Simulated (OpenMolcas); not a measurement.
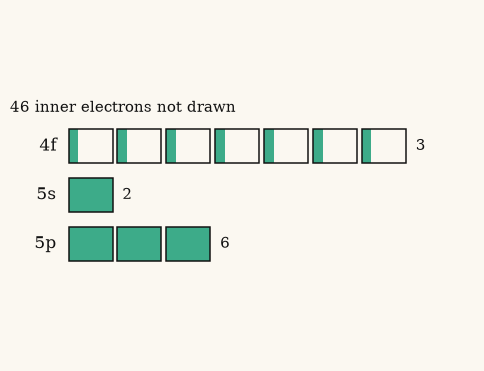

Figure 1. The outer shells of the leading configuration of the lowest level: a box for each of the 2l + 1 orbitals, shaded by the share of the shell that is filled, with the electron count at the right.

# Multiconfigurational calculation for Nd³⁺ (part 1 of 2)

Nd³⁺, among 6 point charges of −2 e at 2.6 Å, trigonal antiprism (D3d), axial distortion 0.94, whose field is part of the energies. Computed at this level: state-averaged CASSCF, active space 3 electrons in the shell 4f, basis ANO-RCC-VDZP, DKH2 scalar Hamiltonian, spin-orbit coupling by RASSI with atomic mean-field integrals (OpenMolcas).

### Input
```
&GATEWAY
Coord
1

Nd 0.0 0.0 0.0
Basis=ANO-RCC-VDZP
Group=XYZ
NoMove
AngMom=0.0 0.0 0.0
AMFI
XField
3 Angstrom 0
0.000000 2.033410 1.620261 -2.000000
1.760984 -1.016705 1.620261 -2.000000
1.760984 1.016705 -1.620261 -2.000000
&SEWARD
&RASSCF
FileOrb=start.orb
Symmetry=2
Spin=4
nActEl=3 0 0
Inactive=15 12
Ras2=0 7
CIRoot=35 35 1
SDav=35
CIMx=300
Iter=120 100
PrWF=0.3
OrbListing=Nothing
MaxOrb=0
>>> COPY $Project.JobIph JOB001
&RASSCF
FileOrb=start.orb
Symmetry=2
Spin=2
nActEl=3 0 0
Inactive=15 12
Ras2=0 7
CIRoot=112 112 1
SDav=112
CIMx=300
Iter=120 100
PrWF=0.3
OrbListing=Nothing
MaxOrb=0
CIOnly
>>> COPY $Project.JobIph JOB002
&RASSI
NrOfJobIphs=2 35 89
1 2 3 4 5 6 7 8 9 10 11 12 13 14 15 16 17 18 19 20 21 22 23 24 25 26 27
28 29 30 31 32 33 34 35
1 2 3 4 5 6 7 8 9 10 11 12 13 14 15 16 17 18 19 20 21 22 23 24 25 26 27
28 29 30 31 32 33 34 35 36 37 38 39 40 41 42 43 44 45 46 47 48 49 50 51
52 53 54 55 56 57 58 59 60 61 62 63 64 65 66 67 68 69 70 71 72 73 74 75
76 77 78 79 80 81 82 83 84 85 86 87 88 89
IphNames
JOB001
JOB002
EJob
SpinOrbit
DIPRint=1.0
SOCoupling=1000.0
Subsets=2
Property=9
'ANGMOM' 1 'ANGMOM' 2 'ANGMOM' 3 'MLTPL  1' 1 'MLTPL  1' 2 'MLTPL  1' 3
'AMFI' 1 'AMFI' 2 'AMFI' 3
SOProperty=3
'ANGMOM' 1 'ANGMOM' 2 'ANGMOM' 3
```

The file start.orb holds starting orbitals from an earlier step. A driver script formed the levels outside the program, from RASSI's spin-orbit matrix and the active-space energies, averaged over the components of each term or state.

Hardware: 1 thread of Arm Neoverse V1, 24 GiB of memory available, shared host.

Launched with:
```bash
OMP_NUM_THREADS=1 MOLCAS_MEM=2252 MOLCAS_PROJECT=a pymolcas a.inp > a.log  # once for each step of the input, in one work folder
```

### The program's output (extracts)
```
--- SEWARD ---
Basis set label: ND.ANO-RCC...7S6P4D2F1G.

      Electronic valence basis set:
      ------------------
      Associated Effective Charge  60.000000 au
      Associated Actual Charge     60.000000 au
      Nuclear Model: Point charge

      Shell  nPrim  nBasis  Cartesian Spherical Contaminant
         s      25       7        X
         p      22       6        X
         d      15       4                 X
         f      11       2                 X
         g       4       1                 X
                  Relativistic Douglas-Kroll-Hess integrals:
                    - DKH order of Hamiltonian: 2
                    - DKH order of Properties : 0
                  Atomic mean-field integrals
--- RASSCF ---
Wave function specifications:
      -----------------------------

      Number of closed shell electrons          54
      Number of electrons in active shells       3
      Max number of holes in RAS1 space          0
      Max nr of electrons in RAS3 space          0
      Number of inactive orbitals               27
      Number of active orbitals                  7
      Number of secondary orbitals              34
      Spin quantum number                      1.5
      State symmetry                             2
Orbital specifications:
      -----------------------

      Symmetry species                           1   2
                                                ag  au
      Frozen orbitals                            0   0
      Inactive orbitals                         15  12
      Active orbitals                            0   7
      RAS1 orbitals                              0   0
      RAS2 orbitals                              0   7
      RAS3 orbitals                              0   0
      Secondary orbitals                        21  13
      Deleted orbitals                           0   0
      Number of basis functions                 36  32
      Number of CSFs                            35
      Number of root(s) required                35
      Iter CI   SX   CI       RASSCF       Energy    max ROT     max BLB   max BLB  Level Ln srch  Step   QN
          iter iter root      energy       change     param      element    value   shift minimum  type update
 Nr of preliminary CI iterations:   1
      Total energies have been shifted. Add                -9000.00 au
        1   1   10    0  -621.90744902    0.00E+00  -8.29E-02   12  25 2 -2.14E-01*  0.29   0.00    SX    NO
        2   1   10    0  -621.99066457   -8.32E-02* -3.48E-02   12  25 1  6.73E-02*  0.55   0.00    SX    NO
        3   1    9    0  -621.99864753   -7.98E-03* -6.13E-03   12  25 2 -1.73E-02*  0.49   0.00    SX    NO
        4   1    9    0  -621.99928461   -6.37E-04* -2.97E-03   12  25 1  5.01E-03*  0.51   0.00    SX    NO
        5   1    8    0  -621.99934813   -6.35E-05*  5.29E-04   12  22 2  1.97E-03*  0.50   0.89    QN   YES
        6   1    7    0  -621.99935537   -7.23E-06*  2.38E-04   12  22 2  5.94E-04*  0.50   1.30    QN   YES
        7   1    6    0  -621.99935603   -6.64E-07*  9.00E-05   10  14 2 -9.53E-05   0.50   1.05    QN   YES
        8   1    6    0  -621.99935606   -3.28E-08* -2.87E-05   12  25 2  3.94E-05   0.50   1.25    QN   YES
        9   1    4    0  -621.99935607   -7.65E-09   5.11E-06   12  22 2 -1.44E-05   0.50   1.08    QN   YES
      Convergence after  9 iterations
       10   1    4    0  -621.99935607   -2.40E-10   5.11E-06   10  23 2 -2.84E-06   0.50   1.08    QN   YES
      Natural orbitals and occupation numbers for root  1
      sym 2:   0.888697   0.552723   0.070767   0.438456   0.072643   0.453782   0.522933
      Natural orbitals and occupation numbers for root  2
      sym 2:   0.888708   0.448826   0.072011   0.442220   0.071363   0.551207   0.525664
      Natural orbitals and occupation numbers for root  3
      sym 2:   0.000000   0.836398   0.163602   0.326684   0.163654   0.836346   0.673316
::    RASSCF root number  1 Total energy:  -9622.06666227
::    RASSCF root number  2 Total energy:  -9622.06666227
::    RASSCF root number  3 Total energy:  -9622.06665931
::    RASSCF root number  4 Total energy:  -9622.06662644
::    RASSCF root number  5 Total energy:  -9622.06643059
::    RASSCF root number  6 Total energy:  -9622.06643059
::    RASSCF root number  7 Total energy:  -9622.06572462
::    RASSCF root number  8 Total energy:  -9622.06568824
::    RASSCF root number  9 Total energy:  -9622.06544520
::    RASSCF root number 10 Total energy:  -9622.06544520
::    RASSCF root number 11 Total energy:  -9622.06523856
::    RASSCF root number 12 Total energy:  -9622.06523856
::    RASSCF root number 13 Total energy:  -9622.06515136
::    RASSCF root number 14 Total energy:  -9622.00018369
::    RASSCF root number 15 Total energy:  -9622.00018369
::    RASSCF root number 16 Total energy:  -9622.00004383
::    RASSCF root number 17 Total energy:  -9621.99964739
::    RASSCF root number 18 Total energy:  -9621.99964738
::    RASSCF root number 19 Total energy:  -9621.99943405
::    RASSCF root number 20 Total energy:  -9621.99820002
::    RASSCF root number 21 Total energy:  -9621.99804443
::    RASSCF root number 22 Total energy:  -9621.96274864
::    RASSCF root number 23 Total energy:  -9621.96251411
::    RASSCF root number 24 Total energy:  -9621.96251411
::    RASSCF root number 25 Total energy:  -9621.96118649
::    RASSCF root number 26 Total energy:  -9621.96118649
::    RASSCF root number 27 Total energy:  -9621.96053717
::    RASSCF root number 28 Total energy:  -9621.96053717
::    RASSCF root number 29 Total energy:  -9621.96046181
::    RASSCF root number 30 Total energy:  -9621.95961488
--- RASSCF ---
Wave function specifications:
      -----------------------------

      Number of closed shell electrons          54
      Number of electrons in active shells       3
      Max number of holes in RAS1 space          0
      Max nr of electrons in RAS3 space          0
      Number of inactive orbitals               27
      Number of active orbitals                  7
      Number of secondary orbitals              34
      Spin quantum number                      0.5
      State symmetry                             2
Orbital specifications:
      -----------------------

      Symmetry species                           1   2
                                                ag  au
      Frozen orbitals                            0   0
      Inactive orbitals                         15  12
      Active orbitals                            0   7
      RAS1 orbitals                              0   0
      RAS2 orbitals                              0   7
      RAS3 orbitals                              0   0
      Secondary orbitals                        21  13
      Deleted orbitals                           0   0
      Number of basis functions                 36  32
      Number of CSFs                           112
      Number of root(s) required               112
      Iter CI   SX   CI       RASSCF       Energy    max ROT     max BLB   max BLB  Level Ln srch  Step   QN
          iter iter root      energy       change     param      element    value   shift minimum  type update
 Nr of preliminary CI iterations:   1
        1   1    0    0 -9621.89866598    0.00E+00   0.00E+00   19  32 2 -7.73E-03*  0.00   0.00    SX    NO
      Natural orbitals and occupation numbers for root  1
      sym 2:   0.493623   0.407287   0.432640   0.411592   0.432640   0.407287   0.414930
      Natural orbitals and occupation numbers for root  2
      sym 2:   0.478527   0.448240   0.413834   0.422052   0.404339   0.414847   0.418161
      Natural orbitals and occupation numbers for root  3
      sym 2:   0.478715   0.404857   0.408060   0.420327   0.414897   0.428038   0.445106
::    RASSCF root number  1 Total energy:  -9622.00078981
::    RASSCF root number  2 Total energy:  -9622.00077684
::    RASSCF root number  3 Total energy:  -9622.00077684
::    RASSCF root number  4 Total energy:  -9622.00063560
::    RASSCF root number  5 Total energy:  -9622.00062883
::    RASSCF root number  6 Total energy:  -9622.00062883
::    RASSCF root number  7 Total energy:  -9622.00016665
::    RASSCF root number  8 Total energy:  -9622.00016665
::    RASSCF root number  9 Total energy:  -9622.00014227
::    RASSCF root number 10 Total energy:  -9621.99999880
::    RASSCF root number 11 Total energy:  -9621.99999880
::    RASSCF root number 12 Total energy:  -9621.97945765
::    RASSCF root number 13 Total energy:  -9621.97936419
::    RASSCF root number 14 Total energy:  -9621.97936419
::    RASSCF root number 15 Total energy:  -9621.97908605
::    RASSCF root number 16 Total energy:  -9621.97908605
::    RASSCF root number 17 Total energy:  -9621.97861291
::    RASSCF root number 18 Total energy:  -9621.97858739
::    RASSCF root number 19 Total energy:  -9621.97805559
::    RASSCF root number 20 Total energy:  -9621.97805559
::    RASSCF root number 21 Total energy:  -9621.96862282
::    RASSCF root number 22 Total energy:  -9621.96861087
::    RASSCF root number 23 Total energy:  -9621.96850221
::    RASSCF root number 24 Total energy:  -9621.96850221
::    RASSCF root number 25 Total energy:  -9621.96808655
::    RASSCF root number 26 Total energy:  -9621.96808655
::    RASSCF root number 27 Total energy:  -9621.96724710
::    RASSCF root number 28 Total energy:  -9621.96724710
::    RASSCF root number 29 Total energy:  -9621.96656377
::    RASSCF root number 30 Total energy:  -9621.96622887
```

(Continued in part 2.) Outcome of the run: converged.

Cost: the OpenMolcas run behind this needed 39 s on one thread of Arm Neoverse V1. The machine was shared with other jobs, which can slow a run.
